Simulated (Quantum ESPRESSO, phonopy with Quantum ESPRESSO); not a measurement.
# BP (F-43m): phonons against volume, part 6 of 8

Aim: how the vibrations of BP shift with volume, and the expansion that follows.

Experimental results on record:
- volume expansion coefficient 9.6 1e-6/K near room temperature (given in “Thermal expansion coefficients of high thermal conducting BAs and BP materials (three times its linear coefficient)”, 2019, arxiv:1906.04101)

Quantum ESPRESSO 7.5; DFT PBE, scalar-relativistic, plane waves, GBRV ultrasoft pseudopotentials.

So far. Step 5 (Zone-centre response): The Born charges sum to zero within 0.0021 e; the rest is removed before use. Acoustic frequencies in this log differ from zero by the error of the sum rule, which ph.x does not impose. Step 6 (Forces on a displaced cell): At this level the gap is 1.27 eV on the k-mesh of the self-consistent run, which can miss the band edges.

### Step 8. Lattice dynamics at this volume, V/V0 1

This step: DFT PBE, scalar-relativistic, plane waves, GBRV ultrasoft pseudopotentials (phonopy with Quantum ESPRESSO 4.10.0 / 7.5).

Wall time 14 min (8 threads of Arm Neoverse V1, shared host); 1.8 h of CPU time.

Numbers from this step:

| Property | Result |
| --- | --- |
| point group | -43m |
| highest frequency | 805.7 cm⁻¹ |
| Debye temperature from the second moment | 1079 K |
| lowest frequency on the path | 0 cm⁻¹ |
| zero-point energy | 0.2004 eV/cell |
| Γ frequencies | 0, 0, 0, 800.3, 800.3, 800.3 cm⁻¹ (negative: imaginary) |

Phonopy, LO-TO term from ph.x's tensors. Phonon branches along the path, in cm⁻¹:

```
    point  branch 1  branch 2  branch 3  branch 4  branch 5  branch 6
        Γ         0         0         0       800       800       805
        X       311       311       521       688       688       779
        U       304       398       471       670       703       778
jump to K       304       398       471       670       703       778
        Γ         0         0         0       800       800       805
        L       226       226       500       753       753       753
        W       351       400       446       677       692       774
        X       311       311       521       688       688       779
```

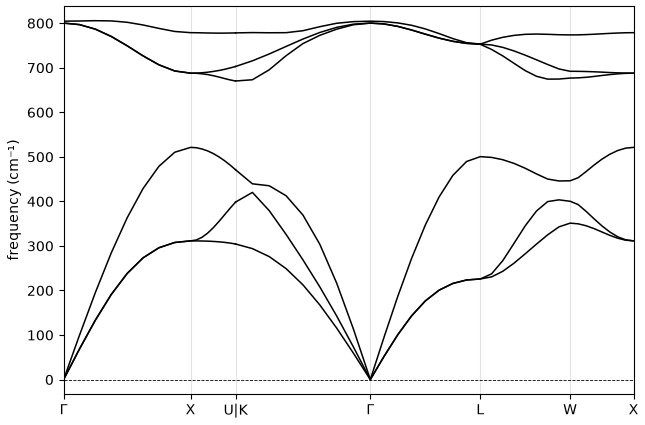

Phonon branches along the path.

Harmonic. Thermo, by row:

```
T (K)  F_vib (meV/atom)  S (J/mol-atom/K)  C_V (J/mol-atom/K)
    0             100.2                 0                   0
   50             100.2             0.108                 0.4
  100             99.92             1.086               3.028
  150              98.9             2.947               6.385
  200             96.79             5.232                9.61
  250             93.45              7.69               12.45
  300             88.82             10.17               14.79
  350             82.91              12.6               16.64
  400             75.78             14.92               18.09
  450             67.47             17.12               19.23
  500             58.05             19.19               20.12
  550              47.6             21.15               20.84
  600             36.16             22.98               21.41
  650             23.79             24.72               21.88
  700             10.56             26.35               22.26
  750              -3.5              27.9               22.57
  800            -18.34             29.36               22.84
  850            -33.92             30.76               23.06
  900            -50.21             32.08               23.25
  950            -67.16             33.34               23.42
 1000            -84.76             34.55               23.56
```

The modes has structure finer than the step of the table below, so its rows give means over 50 cm⁻¹, whole bins alone (the curve runs from -10 to 840 cm⁻¹). Peaks (cm⁻¹: height): B 775.8: 0.0453; P 305.4: 0.0132, 460.4: 0.0137, 775.8: 0.00683.

Phonopy on the run's constants, 21x21x21 mesh, Gaussian sigma 6.1 cm⁻¹. The modes by wavenumber; means over each step; values in 1/cm⁻¹/cell:

```
wavenumber (cm⁻¹)        B        P
               50   3.8e-5   1.1e-4
              100   1.6e-4   4.8e-4
              150   4.1e-4  0.00124
              200  0.00104  0.00341
              250  0.00228  0.00827
              300  0.00262   0.0113
              350  0.00130  0.00682
              400   8.6e-4  0.00520
              450   6.5e-4  0.00977
              500   1.4e-4  0.00391
              550        0   1.6e-5
              600        0        0
              650  0.00157   7.2e-5
              700   0.0159  0.00265
              750   0.0189  0.00427
              800   0.0141  0.00250
```

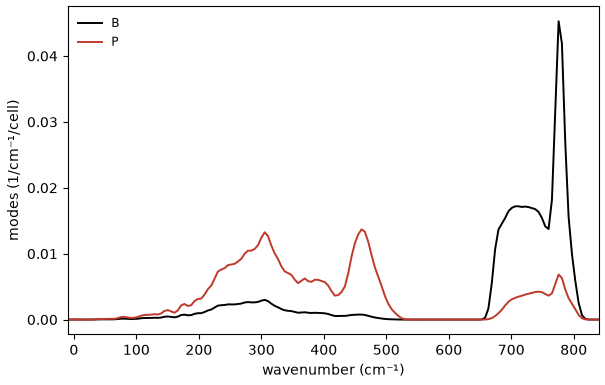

Modes, plotted against wavenumber.

No LO-TO term. The modes at Γ (shares of kinetic energy by element, %):

```
mode  frequency (cm⁻¹)  symmetry  B %  P %
   1               0.0        T2   26   74
   2               0.0        T2   26   74
   3               0.0        T2   26   74
   4             800.3        T2   74   26
   5             800.3        T2   74   26
   6             800.3        T2   74   26
```

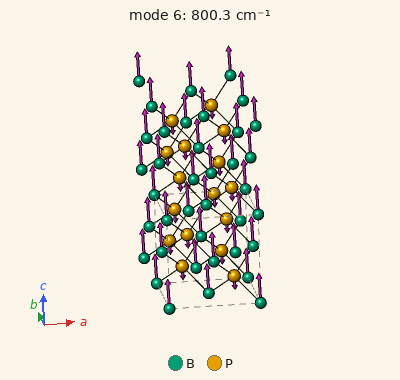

Displacement patterns of mode 6 at Γ; arrows are exaggerated. Bonds to atoms that aren't drawn are left out. 1×2×2 conventional cells are drawn. Some periodic images of atoms are drawn too.

No mode is imaginary beyond numerical noise along the path.

The time given is that of the 2 pw.x runs on displaced cells behind this step.

The supercell is 7.9 Å across at its narrowest and was not tested against a larger one: only its own wavevectors are exact, and acoustic branches between them, with the entropy at low temperature, can be off.

### Step 9. Self-consistent run, V/V0 1.015

A tight ground state at this cell gives the energy of this member; its pressure is the stress at this cutoff, which can carry an offset from the finite basis.

This step: DFT PBE, scalar-relativistic, plane waves, GBRV ultrasoft pseudopotentials (Quantum ESPRESSO 7.5).

System of this step: BP. Symmetry: F-43m, No. 216, cubic system. The conventional cell has a = 4.569 Å, b = 4.569 Å, c = 4.569 Å, α = 90.00°, β = 90.00°, γ = 90.00°. Nearest to B lie 4 P at 1.98 Å. Nearest to P lie 4 B at 1.98 Å. Farther neighbours are not listed.

Input file scf.in:

```
 &control
    calculation='scf',
    prefix='x',
    outdir='./tmp',
    pseudo_dir='./pseudo',
    tprnfor=.true.,
    tstress=.true.,
 /
 &system
    ibrav=0,
    nat=2,
    ntyp=2,
    ecutwfc=40.0,
    ecutrho=240.0,
    occupations='fixed',
    nbnd=6,
 /
 &electrons
    conv_thr=1.0d-12,
    mixing_beta=0.7,
    electron_maxstep=100,
 /
ATOMIC_SPECIES
 B      10.8100  B.upf
 P      30.9738  P.upf
CELL_PARAMETERS angstrom
     0.000000000    2.284560389    2.284560389
     2.284560389    0.000000000    2.284560389
     2.284560389    2.284560389    0.000000000
ATOMIC_POSITIONS crystal
 B      0.000000000   0.000000000   0.000000000
 P      0.250000000   0.250000000   0.250000000
K_POINTS automatic
 12 12 12 0 0 0
```

On the command line:

```
$ OMP_NUM_THREADS=1 mpirun -n 8 pw.x -nk 8 -in scf.in > scf.out
```

The log of the run:

```text
[banner, memory and clock lines left out]
Program PWSCF v.7.5

     Message from routine setup:
     using ibrav=0 with symmetry is DISCOURAGED, use correct ibrav instead

     G-vector sticks info

     bravais-lattice index     =            0
     lattice parameter (alat)  =       6.1054  a.u.
     unit-cell volume          =     160.9291 (a.u.)^3
     number of atoms/cell      =            2
     number of atomic types    =            2
     number of electrons       =         8.00
[...]
atom    2 type  2   force =     0.00000000    0.00000000    0.00000000

     Total force =     0.000000     Total SCF correction =     0.000000

     Computing stress (Cartesian axis) and pressure

          total   stress  (Ry/bohr**3)                   (kbar)     P=      -23.42
[...]
0.00000000  -0.00015922  -0.00000000            0.00      -23.42       -0.00
  -0.00000000  -0.00000000  -0.00015922           -0.00       -0.00      -23.42

     XML data file, charge density, pseudopotentials, collected wavefunctions
[key lines of the parts left out:]
!    total energy              =     -21.97330692 Ry
convergence has been achieved in  11 iterations
```

Elapsed: 2.1 s, on 8 MPI ranks.

At this level the gap is 1.28 eV on the k-mesh of the self-consistent run, which can miss the band edges.

### Step 10. Born charges and dielectric tensor

In a polar crystal the Born charges and ε∞ give the long-range dipole term that a finite supercell misses. They are those of this k-mesh and were not tested on a denser one; where the gap is small they converge slowly, and the LO modes with them.

Input file ph.in:

```
phonons
 &inputph
    prefix='x',
    outdir='./tmp',
    fildyn='x.dyn',
    tr2_ph=1.0d-18,
    epsil=.true.,
 /
0.000000000 0.000000000 0.000000000
```

scf.in is that of step 9.

On the command line:

```
$ OMP_NUM_THREADS=1 mpirun -n 8 ph.x -nk 8 -in ph.in > ph.out
```

The log of the run:

```text
[banner, memory and clock lines left out]
Program PHONON v.7.5

     ./tmp/x.save/

     IMPORTANT: XC functional enforced from input :
     Exchange-correlation= PBE
                           (   1   4   3   4   0   0   0)
     Any further DFT definition will be discarded
     Please, verify this is what you really want

     G-vector sticks info

     Reading collected, re-writing distributed wavefunctions in ./tmp/

     Number and degeneracy of irreps per q-point
       N         xq(1)         xq(2)         xq(3)   N irreps
[...]
freq (    1) =      -0.475172 [THz] =     -15.850045 [cm-1]
     freq (    2) =      -0.475172 [THz] =     -15.850045 [cm-1]
     freq (    3) =      -0.475172 [THz] =     -15.850045 [cm-1]
     freq (    4) =      23.611917 [THz] =     787.608781 [cm-1]
     freq (    5) =      23.611917 [THz] =     787.608781 [cm-1]
     freq (    6) =      23.611917 [THz] =     787.608781 [cm-1]
 **************************************************************************

     Mode symmetry, T_d (-43m)  point group:

     freq (   1-   3) =        -15.9  [cm-1]   --> T_2  G_15 P_4   I+R
     freq (   4-   6) =        787.6  [cm-1]   --> T_2  G_15 P_4   I+R
```

Run time: 18 s. Hardware: 8 MPI ranks; 2.3 min of CPU time.

ε∞:

```
9.19 0.00 0.00
0.00 9.19 0.00
0.00 0.00 9.19
```

The Born charges sum to zero within 0.0030 e; the rest is removed before use. Acoustic frequencies in this log differ from zero by the error of the sum rule, which ph.x does not impose.

### Step 11. Forces on a displaced cell

One atom (for the harmonic constants) or a pair of atoms (for the cubic ones) is moved by a few hundredths of an ångström; the forces on all atoms give a column of force constants. The threshold is tight because the forces are small.

System of this step: BP. The cell holds 54 atoms: 27 B and 27 P. Its edges and angles: a = 9.693 Å, b = 9.693 Å, c = 9.693 Å, α = 60.0°, β = 60.0°, γ = 60.0°. It derives from BP, repeated 3×3×3.

Input file disp-00001.in:

```
 &control
    calculation='scf',
    prefix='x',
    outdir='./tmp',
    pseudo_dir='./pseudo',
    tprnfor=.true.,
    disk_io='none',
 /
 &system
    ibrav=0,
    nat=54,
    ntyp=2,
    ecutwfc=40.0,
    ecutrho=240.0,
    occupations='fixed',
    nbnd=110,
 /
 &electrons
    conv_thr=1.0d-11,
    mixing_beta=0.7,
    electron_maxstep=100,
 /
ATOMIC_SPECIES
 B      10.8100  B.upf
 P      30.9738  P.upf
CELL_PARAMETERS angstrom
     0.000000000    6.853681167    6.853681167
     6.853681167    0.000000000    6.853681167
     6.853681167    6.853681167    0.000000000
ATOMIC_POSITIONS crystal
 B      0.002063436   0.000000000   0.000000000
 B      0.333333333   0.000000000   0.000000000
 B      0.666666667   0.000000000   0.000000000
 B      0.000000000   0.333333333   0.000000000
 B      0.333333333   0.333333333   0.000000000
 B      0.666666667   0.333333333   0.000000000
 B      0.000000000   0.666666667   0.000000000
 B      0.333333333   0.666666667   0.000000000
 B      0.666666667   0.666666667   0.000000000
 B      0.000000000   0.000000000   0.333333333
 B      0.333333333   0.000000000   0.333333333
 B      0.666666667   0.000000000   0.333333333
 B      0.000000000   0.333333333   0.333333333
 B      0.333333333   0.333333333   0.333333333
 B      0.666666667   0.333333333   0.333333333
 B      0.000000000   0.666666667   0.333333333
 B      0.333333333   0.666666667   0.333333333
 B      0.666666667   0.666666667   0.333333333
 B      0.000000000   0.000000000   0.666666667
 B      0.333333333   0.000000000   0.666666667
 B      0.666666667   0.000000000   0.666666667
 B      0.000000000   0.333333333   0.666666667
 B      0.333333333   0.333333333   0.666666667
 B      0.666666667   0.333333333   0.666666667
 B      0.000000000   0.666666667   0.666666667
 B      0.333333333   0.666666667   0.666666667
 B      0.666666667   0.666666667   0.666666667
 P      0.083333333   0.083333333   0.083333333
 P      0.416666667   0.083333333   0.083333333
 P      0.750000000   0.083333333   0.083333333
 P      0.083333333   0.416666667   0.083333333
 P      0.416666667   0.416666667   0.083333333
 P      0.750000000   0.416666667   0.083333333
 P      0.083333333   0.750000000   0.083333333
 P      0.416666667   0.750000000   0.083333333
 P      0.750000000   0.750000000   0.083333333
 P      0.083333333   0.083333333   0.416666667
 P      0.416666667   0.083333333   0.416666667
 P      0.750000000   0.083333333   0.416666667
 P      0.083333333   0.416666667   0.416666667
 P      0.416666667   0.416666667   0.416666667
 P      0.750000000   0.416666667   0.416666667
 P      0.083333333   0.750000000   0.416666667
 P      0.416666667   0.750000000   0.416666667
 P      0.750000000   0.750000000   0.416666667
 P      0.083333333   0.083333333   0.750000000
 P      0.416666667   0.083333333   0.750000000
 P      0.750000000   0.083333333   0.750000000
 P      0.083333333   0.416666667   0.750000000
 P      0.416666667   0.416666667   0.750000000
 P      0.750000000   0.416666667   0.750000000
 P      0.083333333   0.750000000   0.750000000
 P      0.416666667   0.750000000   0.750000000
 P      0.750000000   0.750000000   0.750000000
K_POINTS automatic
 3 3 3 0 0 0
```

On the command line:

```
$ OMP_NUM_THREADS=1 mpirun -n 4 pw.x -nk 4 -in disp-00001.in > disp-00001.out
```

The log of the run:

```text
[banner, memory and clock lines left out]
Program PWSCF v.7.5

     Message from routine setup:
     using ibrav=0 with symmetry is DISCOURAGED, use correct ibrav instead

     G-vector sticks info

     bravais-lattice index     =            0
     lattice parameter (alat)  =      18.3163  a.u.
     unit-cell volume          =    4345.0851 (a.u.)^3
     number of atoms/cell      =           54
     number of atomic types    =            2
     number of electrons       =       216.00
[...]
atom    1 type  1   force =    -0.00037344   -0.01011451   -0.01011451
     atom    2 type  1   force =     0.00026797    0.00036122    0.00036122
     atom    3 type  1   force =    -0.00026509    0.00034557    0.00034557
[...]
atom   53 type  2   force =     0.00008070   -0.00001822   -0.00001822
     atom   54 type  2   force =    -0.00000004   -0.00002245   -0.00002245

     Total force =     0.016682     Total SCF correction =     0.000005
     Message from routine punch:
     Nothing written, as per user request (disk_io='none')
[key lines of the parts left out:]
!    total energy              =    -593.27755951 Ry
convergence has been achieved in  18 iterations
```

Run time: 12 min. Hardware: 4 MPI ranks.

### Step 12. Lattice dynamics at this volume, V/V0 1.015

This step: DFT PBE, scalar-relativistic, plane waves, GBRV ultrasoft pseudopotentials (phonopy with Quantum ESPRESSO 4.10.0 / 7.5).

It took 12 min on 8 threads; 1.6 h of CPU time.

No mode is imaginary beyond numerical noise along the path. The highest zone-centre mode (no LO–TO term) moved by -1.5 % for a volume change of +1.5 %.

The time given is that of the 2 pw.x runs on displaced cells behind this step.

### Step 13. Ground state at this cell, V/V0 0.985

A tight ground state at this cell gives the energy of this member; its pressure is the stress at this cutoff, which can carry an offset from the finite basis.

This step: DFT PBE, scalar-relativistic, plane waves, GBRV ultrasoft pseudopotentials (Quantum ESPRESSO 7.5).

System of this step: BP. It takes space group F-43m (No. 216, cubic). Conventional cell: a = 4.524 Å, b = 4.524 Å, c = 4.524 Å, α = 90.00°, β = 90.00°, γ = 90.00°. B has 4 P at 1.96 Å nearest. Nearest to P lie 4 B at 1.96 Å. Farther neighbours are not listed.

scf.in: that of step 10 with these lines changed.

```diff
@@ -26,5 +26,5 @@
 CELL_PARAMETERS angstrom
-     0.000000000    2.284560389    2.284560389
-     2.284560389    0.000000000    2.284560389
-     2.284560389    2.284560389    0.000000000
+     0.000000000    2.261826937    2.261826937
+     2.261826937    0.000000000    2.261826937
+     2.261826937    2.261826937    0.000000000
 ATOMIC_POSITIONS crystal
```

On the command line:

```
$ OMP_NUM_THREADS=1 mpirun -n 8 pw.x -nk 8 -in scf.in > scf.out
```

The log of the run:

```text
[banner, memory and clock lines left out]
Program PWSCF v.7.5

     Message from routine setup:
     using ibrav=0 with symmetry is DISCOURAGED, use correct ibrav instead

     G-vector sticks info

     bravais-lattice index     =            0
     lattice parameter (alat)  =       6.0447  a.u.
     unit-cell volume          =     156.1726 (a.u.)^3
     number of atoms/cell      =            2
     number of atomic types    =            2
     number of electrons       =         8.00
[...]
atom    2 type  2   force =    -0.00000000   -0.00000000    0.00000000

     Total force =     0.000000     Total SCF correction =     0.000000

     Computing stress (Cartesian axis) and pressure

          total   stress  (Ry/bohr**3)                   (kbar)     P=       25.15
[...]
-0.00000000   0.00017098   0.00000000           -0.00       25.15        0.00
  -0.00000000   0.00000000   0.00017098           -0.00        0.00       25.15

     XML data file, charge density, pseudopotentials, collected wavefunctions
[key lines of the parts left out:]
!    total energy              =     -21.97329231 Ry
convergence has been achieved in  10 iterations
```

Run time: 1.9 s. Hardware: 8 MPI ranks; 15 s of CPU time.

The run ends at a pressure of 2.51 GPa.

### Step 14. Born charges and dielectric tensor

In a polar crystal the Born charges and ε∞ give the long-range dipole term that a finite supercell misses. They are those of this k-mesh and were not tested on a denser one; where the gap is small they converge slowly, and the LO modes with them.

ph.in is that of step 10.

scf.in is that of step 13.

On the command line:

```
$ OMP_NUM_THREADS=1 mpirun -n 8 ph.x -nk 8 -in ph.in > ph.out
```

The log of the run:

```text
[banner, memory and clock lines left out]
Program PHONON v.7.5

     ./tmp/x.save/

     IMPORTANT: XC functional enforced from input :
     Exchange-correlation= PBE
                           (   1   4   3   4   0   0   0)
     Any further DFT definition will be discarded
     Please, verify this is what you really want

     G-vector sticks info

     Reading collected, re-writing distributed wavefunctions in ./tmp/

     Number and degeneracy of irreps per q-point
       N         xq(1)         xq(2)         xq(3)   N irreps
[...]
freq (    1) =       0.640718 [THz] =      21.372062 [cm-1]
     freq (    2) =       0.640718 [THz] =      21.372062 [cm-1]
     freq (    3) =       0.640718 [THz] =      21.372062 [cm-1]
     freq (    4) =      24.365469 [THz] =     812.744572 [cm-1]
     freq (    5) =      24.365469 [THz] =     812.744572 [cm-1]
     freq (    6) =      24.365469 [THz] =     812.744572 [cm-1]
 **************************************************************************

     Mode symmetry, T_d (-43m)  point group:

     freq (   1-   3) =         21.4  [cm-1]   --> T_2  G_15 P_4   I+R
     freq (   4-   6) =        812.7  [cm-1]   --> T_2  G_15 P_4   I+R
```

It took 16 s on 8 MPI ranks.

The Born charges sum to zero within 0.0021 e; the rest is removed before use. Acoustic frequencies in this log differ from zero by the error of the sum rule, which ph.x does not impose.

### Step 15. A displaced supercell

One atom (for the harmonic constants) or a pair of atoms (for the cubic ones) is moved by a few hundredths of an ångström; the forces on all atoms give a column of force constants. The threshold is tight because the forces are small.

System of this step: BP. The cell holds 54 atoms: 27 B and 27 P. Cell: a = 9.596 Å, b = 9.596 Å, c = 9.596 Å, α = 60.0°, β = 60.0°, γ = 60.0°. It derives from BP, repeated 3×3×3.

disp-00001.in: that of step 11 with these lines changed.

```diff
@@ -26,7 +26,7 @@
 CELL_PARAMETERS angstrom
-     0.000000000    6.853681167    6.853681167
-     6.853681167    0.000000000    6.853681167
-     6.853681167    6.853681167    0.000000000
+     0.000000000    6.785480811    6.785480811
+     6.785480811    0.000000000    6.785480811
+     6.785480811    6.785480811    0.000000000
 ATOMIC_POSITIONS crystal
- B      0.002063436   0.000000000   0.000000000
+ B      0.002084176   0.000000000   0.000000000
  B      0.333333333   0.000000000   0.000000000
```

On the command line:

```
$ OMP_NUM_THREADS=1 mpirun -n 4 pw.x -nk 4 -in disp-00001.in > disp-00001.out
```

The log of the run:

```text
[banner, memory and clock lines left out]
Program PWSCF v.7.5

     Message from routine setup:
     using ibrav=0 with symmetry is DISCOURAGED, use correct ibrav instead

     G-vector sticks info

     bravais-lattice index     =            0
     lattice parameter (alat)  =      18.1340  a.u.
     unit-cell volume          =    4216.6590 (a.u.)^3
     number of atoms/cell      =           54
     number of atomic types    =            2
     number of electrons       =       216.00
[...]
atom    1 type  1   force =    -0.00041867   -0.01088977   -0.01088977
     atom    2 type  1   force =     0.00028742    0.00039334    0.00039334
     atom    3 type  1   force =    -0.00028452    0.00037687    0.00037687
[...]
atom   53 type  2   force =     0.00008665   -0.00001974   -0.00001974
     atom   54 type  2   force =     0.00000016   -0.00002201   -0.00002201

     Total force =     0.018014     Total SCF correction =     0.000002
     Message from routine punch:
     Nothing written, as per user request (disk_io='none')
[key lines of the parts left out:]
!    total energy              =    -593.27708638 Ry
convergence has been achieved in  17 iterations
```

Run time: 13 min. Hardware: 4 MPI ranks; 54 min of CPU time.

[end of part 6 of 8]

[Logs are printed without paths, hosts, clocks, repeated set-up lines and the standing remarks that a program may print on its own settings, such as how far it seeks lower states.]

[Hosts, paths, dates, database ids (printed as entryN), source tags and the programs' standing remarks are cut or masked in the printed files.]

[A step with changed settings may run another functional than the one named; its input shows which.]

[Of the runs on displaced cells, only some may be shown.]
